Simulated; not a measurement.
# Eu: which moments are parallel?

Eu in the hexagonal space group P6̄m2. Collinear spins, PBEsol+U. Arrows show the moments; their direction in space is only a way to draw them. Thin lines mark a cell that repeats in the calculation.

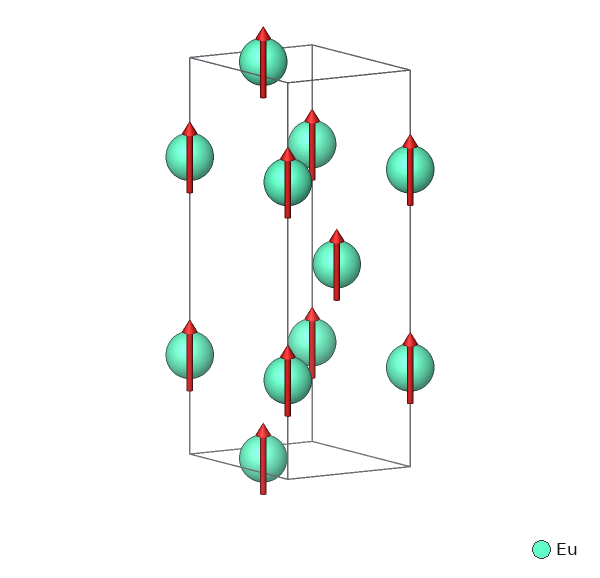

The Eu atoms carry 7.26 μB each, as the program attributes them to the atoms. All Eu moments point the same way: the order is ferromagnetic. One run doesn't tell whether another order has a lower energy.

Cost of the run (SCF, PBEsol+U, spin-polarised, Eu, 4 atoms, k-mesh 14×14×4, cutoff 420 eV): 4.1 min of wall time on 2 threads of Arm Neoverse V2, shared host.
